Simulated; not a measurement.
**Run report: C₂H₈BFSi, molecular dynamics (part 1 of 2)**

- system: C₂H₈BFSi, SMILES CB(F)C[SiH3]
- method: RKS PBE-d3bjatm/6-31G*

The geometry comes from this level: PBE0-D4/def2-TZVP.

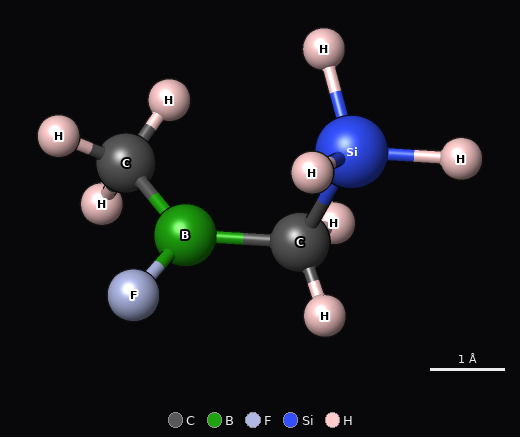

Figure 1. The structure as given in the input (ball-and-stick view, seen at a tilt). Bond lengths as drawn: B–C 1.55 to 1.56 Å, B–F 1.34 Å, C–H 1.09 to 1.10 Å, C–Si 1.88 Å and H–Si 1.49 Å.

Input
```yaml
crystal:
  periodic: [false, false, false]
  atoms:
    - {symbol: C, position_ang: [1.008443, -0.820879, 1.485214]}
    - {symbol: B, position_ang: [0.665533, -0.799950, -0.039150]}
    - {symbol: F, position_ang: [1.642143, -1.125190, -0.895174]}
    - {symbol: C, position_ang: [-0.715169, -0.419207, -0.642254]}
    - {symbol: Si, position_ang: [-0.836783, 1.438043, -0.926785]}
    - {symbol: H, position_ang: [0.937402, -1.857988, 1.838064]}
    - {symbol: H, position_ang: [0.322323, -0.229189, 2.093613]}
    - {symbol: H, position_ang: [2.034640, -0.499601, 1.679425]}
    - {symbol: H, position_ang: [-1.536200, -0.670692, 0.036374]}
    - {symbol: H, position_ang: [-0.885205, -0.898927, -1.610974]}
    - {symbol: H, position_ang: [-0.661638, 2.168397, 0.357602]}
    - {symbol: H, position_ang: [0.213942, 1.893883, -1.873861]}
    - {symbol: H, position_ang: [-2.169033, 1.786602, -1.487097]}
basis:
  gaussian: {orbitals: "6-31G*"}
hamiltonian: {xc: {name: PBE}, dispersion: d3bjatm}
md: {timestep: 2 fs, n_steps: 20, ensemble: nvt_langevin, temperature: 1500, initial_velocities: maxwell_boltzmann, friction: 0.01, seed: 381}
```

Machine: 4 threads of Intel Xeon, 15 GiB of memory available, shared host.

Launched with:
```bash
dft run in.yaml --threads 4 --pin off --events-out ev --progress --plain --max-ram 10444MiB
```

Output
```
Functional definition: PBE
  name "PBE"
  cite "Perdew, Burke & Ernzerhof, Phys. Rev. Lett. 77, 3865 (1996) doi:10.1103/PhysRevLett.77.3865"
  parent pbe
  parameter kappa = 0.804
  parameter beta = 0.06672455060314922
  exchange = pbe_x(kappa = kappa, mu = beta*pi^2/3)
  correlation = pbe_c(beta = beta)
1165 factors; their error is unknown
mean field evaluation 1: about -13455.3681 eV, gradient 6.7e1 eV
mean field evaluation 2: about -13445.2743 eV, gradient 8.7e1 eV
mean field evaluation 4: about -13465.4776 eV, gradient 5.3e0 eV
mean field evaluation 8: about -13465.4434 eV, gradient 2.7e-1 eV
mean field evaluation 16: about -13465.4436 eV, gradient 7.0e-5 eV
mean field -13465.44356722 eV, -494.8459238899 hartree, gradient 7.0e-5 eV, S^2 0.000000; 0 other end points of the search recorded, 0 dependent functions left out
the calculation of the forces begins
reference -13465.44359913 eV, -494.8459250625 hartree; 24, 24 occupied and 71, 71 virtual orbitals, 1165 factors
md step     0: t =     0.00 fs  T =  1384.6 K  F+E_penalty+E_count = -13465.70002449 eV  E_kin = 2.326680 eV  (26 SCF iters)
these checks for a lower state are left out or cut short: starts, cluster_reference, orbital_swaps, neighbouring_geometries, increment
1165 factors; their error is unknown
mean field -13465.14190833 eV, -494.8348381302 hartree, gradient 1.3e-5 eV, S^2 0.000000; 0 other end points of the search recorded, 0 dependent functions left out
[... from here on the field's lines of each further geometry are left out, up to the last ...]
md step     1: t =     2.00 fs  T =  1212.5 K  F+E_penalty+E_count = -13465.39541697 eV  E_kin = 2.037384 eV  (28 SCF iters, 5 dispersion substeps)
md step     2: t =     4.00 fs  T =   944.1 K  F+E_penalty+E_count = -13465.07814362 eV  E_kin = 1.586415 eV  (28 SCF iters, 5 dispersion substeps)
md step     3: t =     6.00 fs  T =   819.9 K  F+E_penalty+E_count = -13464.71793049 eV  E_kin = 1.377712 eV  (28 SCF iters, 5 dispersion substeps)
md step     4: t =     8.00 fs  T =   816.6 K  F+E_penalty+E_count = -13464.52127756 eV  E_kin = 1.372243 eV  (28 SCF iters, 5 dispersion substeps)
md step     5: t =    10.00 fs  T =   970.3 K  F+E_penalty+E_count = -13464.58251690 eV  E_kin = 1.630445 eV  (27 SCF iters, 5 dispersion substeps)
md step     6: t =    12.00 fs  T =   832.6 K  F+E_penalty+E_count = -13464.37370527 eV  E_kin = 1.399031 eV  (27 SCF iters, 5 dispersion substeps)
md step     7: t =    14.00 fs  T =   819.7 K  F+E_penalty+E_count = -13464.25633993 eV  E_kin = 1.377390 eV  (28 SCF iters, 5 dispersion substeps)
md step     8: t =    16.00 fs  T =  1045.2 K  F+E_penalty+E_count = -13464.66818060 eV  E_kin = 1.756352 eV  (28 SCF iters, 5 dispersion substeps)
md step     9: t =    18.00 fs  T =  1047.1 K  F+E_penalty+E_count = -13464.74106689 eV  E_kin = 1.759534 eV  (28 SCF iters, 5 dispersion substeps)
md step    10: t =    20.00 fs  T =  1173.9 K  F+E_penalty+E_count = -13464.76555522 eV  E_kin = 1.972573 eV  (28 SCF iters, 5 dispersion substeps)
md step    11: t =    22.00 fs  T =  1221.6 K  F+E_penalty+E_count = -13464.67166078 eV  E_kin = 2.052695 eV  (28 SCF iters, 5 dispersion substeps)
md step    12: t =    24.00 fs  T =  1285.1 K  F+E_penalty+E_count = -13464.58067119 eV  E_kin = 2.159495 eV  (28 SCF iters, 5 dispersion substeps)
md step    13: t =    26.00 fs  T =  1312.0 K  F+E_penalty+E_count = -13464.40751589 eV  E_kin = 2.204686 eV  (28 SCF iters, 5 dispersion substeps)
md step    14: t =    28.00 fs  T =  1021.3 K  F+E_penalty+E_count = -13463.82824052 eV  E_kin = 1.716133 eV  (27 SCF iters, 5 dispersion substeps)
md step    15: t =    30.00 fs  T =   964.4 K  F+E_penalty+E_count = -13463.81333634 eV  E_kin = 1.620607 eV  (28 SCF iters, 5 dispersion substeps)
md step    16: t =    32.00 fs  T =  1185.7 K  F+E_penalty+E_count = -13464.21206825 eV  E_kin = 1.992398 eV  (28 SCF iters, 5 dispersion substeps)
md step    17: t =    34.00 fs  T =  1094.9 K  F+E_penalty+E_count = -13463.95593673 eV  E_kin = 1.839905 eV  (28 SCF iters, 5 dispersion substeps)
md step    18: t =    36.00 fs  T =  1237.5 K  F+E_penalty+E_count = -13463.94912054 eV  E_kin = 2.079544 eV  (30 SCF iters, 5 dispersion substeps)
md step    19: t =    38.00 fs  T =  1211.6 K  F+E_penalty+E_count = -13463.79118424 eV  E_kin = 2.035911 eV  (28 SCF iters, 5 dispersion substeps)
the calculation of the forces begins
reference -13463.82738198 eV, -494.7865301778 hartree; 24, 24 occupied and 71, 71 virtual orbitals, 1165 factors
1165 factors; their error is unknown
mean field evaluation 192: about -13463.8274 eV, gradient 4.5e-3 eV
mean field -13463.82734970 eV, -494.7865289916 hartree, gradient 2.1e-5 eV, S^2 0.000000; 1 other end points of the search recorded, 0 dependent functions left out
the calculation of the forces begins
reference -13463.82738198 eV, -494.7865301778 hartree; 24, 24 occupied and 71, 71 virtual orbitals, 1165 factors
md step    20: t =    40.00 fs  T =  1237.2 K  F+E_penalty+E_count = -13464.07976289 eV  E_kin = 2.078883 eV  (30 SCF iters, 5 dispersion substeps)
```

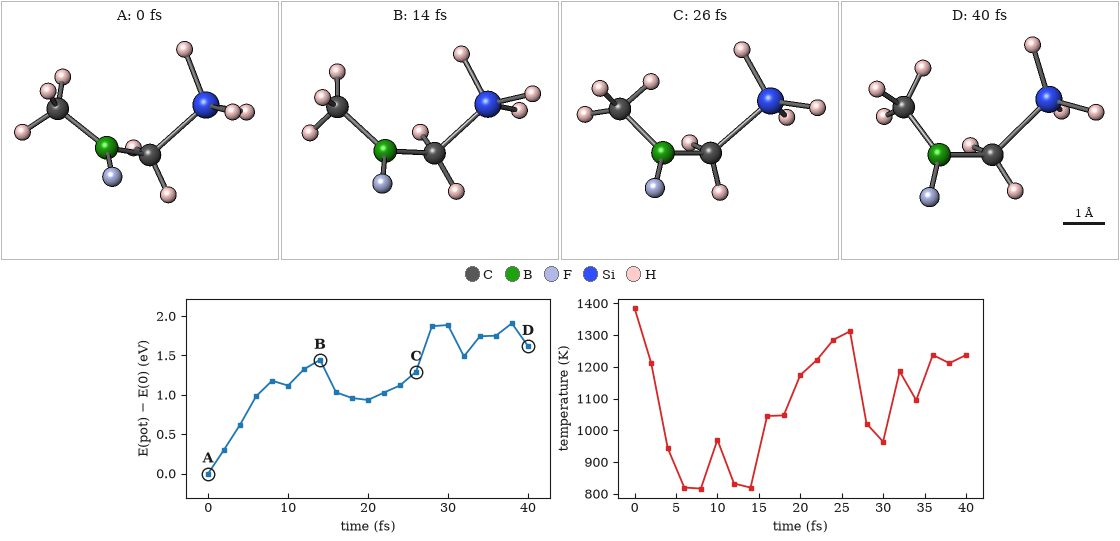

Figure 2. Frames of the molecular dynamics (ball-and-stick, seen at a tilt) above the curves, on which the letters mark them. The trajectory kept here has 21 frames over 40 fs. The temperature starts at 1385 K, ranges from 817 to 1385 K and averages 1177 K over the second half. The potential energy ends 1.620 eV above its first value. After an unweighted best fit of the last frame on the first, the root-mean-square displacement is 0.59 Å, and H6 has moved furthest (0.98 Å).

```
Total energy: -13464.07979517 eV, -494.7958061915 hartree
Atom 0 at     0.616578    -0.850927     1.391396 Å, force     0.969265     0.067137     3.636747 eV/Å
Atom 1 at     0.917616    -0.853841    -0.112599 Å, force    -0.790026     1.494298    -1.617110 eV/Å
Atom 2 at     1.932430    -1.453074    -0.817225 Å, force    -0.738592     0.420333     1.076355 eV/Å
Atom 3 at    -0.271168    -0.152573    -0.903886 Å, force    -1.647464     0.373905     2.122817 eV/Å
Atom 4 at    -1.279431     1.600173    -0.725141 Å, force     1.629447    -1.208886    -1.959455 eV/Å
Atom 5 at    -0.198683    -1.640610     1.592897 Å, force     1.663829     0.066142     0.215126 eV/Å
Atom 6 at     0.040050     0.012787     1.847824 Å, force     0.426902    -0.019043    -1.212249 eV/Å
Atom 7 at     1.580218    -0.794665     2.104233 Å, force    -1.886972    -1.180669    -1.116909 eV/Å
Atom 8 at    -1.162072    -0.703173    -0.307427 Å, force     1.329774     0.295711    -1.947511 eV/Å
Atom 9 at    -0.174524    -0.275927    -1.968018 Å, force    -0.688817    -0.625155    -0.978226 eV/Å
Atom 10 at    -1.049150     2.257835     0.552024 Å, force    -0.226691     0.287574     0.860097 eV/Å
Atom 11 at    -0.574419     2.531020    -1.794394 Å, force    -0.905310    -0.511071     0.661851 eV/Å
Atom 12 at    -2.756814     1.215609    -1.053697 Å, force     0.864654     0.539724     0.258468 eV/Å
Dipole moment:    -0.270003     0.045266     0.188540 e Å
```

Trajectory as extended XYZ (Å, eV, eV/Å), 16 of the 21 frames kept, from step=0 to step=20
```
13
Properties=species:S:1:pos:R:3:forces:R:3 step=0 time_fs=0.0 energy=-13465.70002 temperature=1384.6
C     1.0084   -0.8209    1.4852   -0.0689   0.0129  -0.0794
B     0.6655   -0.8000   -0.0391   -0.1087   0.1051   0.1179
F     1.6421   -1.1252   -0.8952    0.4283  -0.1472  -0.3893
C    -0.7152   -0.4192   -0.6423   -0.0215  -0.0267   0.0367
Si   -0.8368    1.4380   -0.9268    0.0510  -0.0100   0.0250
H     0.9374   -1.8580    1.8381   -0.0143  -0.3141   0.1401
H     0.3223   -0.2292    2.0936   -0.2192   0.1947   0.2252
H     2.0346   -0.4996    1.6794    0.3273   0.1031   0.0786
H    -1.5362   -0.6707    0.0364   -0.2705  -0.0972   0.1994
H    -0.8852   -0.8989   -1.6110   -0.0661  -0.1665  -0.2923
H    -0.6616    2.1684    0.3576    0.0253   0.1464   0.2040
H     0.2139    1.8939   -1.8739    0.1666   0.1026  -0.1617
H    -2.1690    1.7866   -1.4871   -0.2294   0.0968  -0.1041
13
Properties=species:S:1:pos:R:3:forces:R:3 step=1 time_fs=2.0 energy=-13465.39542 temperature=1212.5
C     0.9926   -0.8129    1.4923   -0.8227   0.9254  -0.7675
B     0.6761   -0.8107   -0.0458   -0.2218   0.5812  -0.1092
F     1.6659   -1.1524   -0.8947    0.0158  -0.1122   0.0208
C    -0.7067   -0.3799   -0.6604    0.5811  -1.1552  -1.4293
Si   -0.8488    1.4360   -0.9216    0.7934   2.0462  -0.0479
H     0.9396   -1.8257    1.7652   -0.5196  -2.2091   0.6843
H     0.3664   -0.2497    2.1930   -0.2467   0.1486  -0.1517
H     2.0105   -0.6309    1.7071    1.7102   0.7723   0.1724
H    -1.5241   -0.5985   -0.0050   -0.8729  -0.2613   0.9171
H    -0.9782   -0.8580   -1.6529    0.4835   0.2500   0.6724
H    -0.6692    2.1868    0.4193   -0.0954  -0.3422  -0.5721
H     0.1574    2.1111   -1.9227   -0.5188  -0.6614   0.6477
H    -2.1929    1.7785   -1.4582   -0.2862   0.0179  -0.0371
13
Properties=species:S:1:pos:R:3:forces:R:3 step=3 time_fs=6.0 energy=-13464.71793 temperature=819.9
C     0.9626   -0.7918    1.5001    1.2927  -2.1688   0.7719
B     0.6935   -0.8295   -0.0648   -0.4068   1.2392  -0.2363
F     1.7113   -1.1955   -0.8906   -0.5813  -0.0259   0.5201
C    -0.6926   -0.3148   -0.7080   -0.5013  -2.7912   0.5911
Si   -0.8742    1.4444   -0.9155    0.3513   4.8144   0.0431
H     0.8911   -1.9452    1.6772   -0.4710   1.1219   0.0908
H     0.4035   -0.2884    2.3473    0.1031  -0.3254  -1.2778
H     2.0683   -0.7577    1.7545   -0.7109   0.5898  -0.4117
H    -1.5599   -0.5104    0.0169    0.9294   0.2168  -0.4056
H    -1.1049   -0.7301   -1.6605    0.7394  -0.2823   0.1742
H    -0.7173    2.1824    0.4768   -0.1234  -0.5827  -0.9200
H    -0.0276    2.4758   -1.9081   -0.5253  -1.6422   0.9625
H    -2.2600    1.7546   -1.4109   -0.0959  -0.1636   0.0979
13
Properties=species:S:1:pos:R:3:forces:R:3 step=4 time_fs=8.0 energy=-13464.52128 temperature=816.6
C     0.9523   -0.7903    1.5096    2.2806  -2.7644  -0.3926
B     0.7015   -0.8332   -0.0776   -0.4315   1.4104  -0.1360
F     1.7367   -1.2167   -0.8868   -0.9132   0.0907   0.7072
C    -0.6914   -0.2904   -0.7317   -0.3328  -3.0537   1.5520
Si   -0.8900    1.4558   -0.9134   -0.2307   5.0111  -0.1801
H     0.8229   -1.9532    1.6398   -0.1300   1.2526   0.1869
H     0.4063   -0.3304    2.3494   -0.2868   0.2298  -0.6523
H     2.0992   -0.7678    1.7418   -1.6247   0.3877  -0.3834
H    -1.5616   -0.4534    0.0477    1.3878   0.1847  -1.0005
H    -1.1281   -0.6759   -1.6658    0.5151  -0.6316  -0.1903
H    -0.7628    2.1343    0.4544   -0.0203  -0.2429  -0.3227
H    -0.1613    2.5722   -1.8573   -0.1251  -1.6337   0.6969
H    -2.2919    1.7469   -1.3858   -0.0884  -0.2408   0.1151
13
Properties=species:S:1:pos:R:3:forces:R:3 step=5 time_fs=10.0 energy=-13464.58252 temperature=970.3
C     0.9505   -0.7973    1.5163    1.7152  -2.5286  -1.9910
B     0.7023   -0.8345   -0.0897   -0.1079   1.4305  -0.1763
F     1.7606   -1.2428   -0.8845   -1.4034   0.2927   0.9455
C    -0.6932   -0.2721   -0.7452    0.6549  -3.0055   0.6197
Si   -0.9095    1.4734   -0.9103   -0.7955   4.1037  -0.5626
H     0.7327   -1.9147    1.6239    0.2070   0.4410   0.2847
H     0.3925   -0.3626    2.3169   -0.7985   0.9690   0.2483
H     2.0659   -0.7620    1.7177   -0.9099   0.1686  -0.0344
H    -1.5036   -0.3734    0.0480    0.5771  -0.2306  -0.6274
H    -1.1224   -0.6440   -1.7044    0.4901  -0.5744   0.3443
H    -0.8246    2.0697    0.4230    0.1099   0.3124   0.7628
H    -0.3025    2.6045   -1.7840    0.4869  -1.0795   0.1118
H    -2.3209    1.7386   -1.3526   -0.2258  -0.2995   0.0745
```

Time and hardware: the run behind this (13 atoms in its input) took 12 s of wall time on 4 threads of Intel Xeon 6975P-C. The machine was shared with other jobs. The program was a development build.
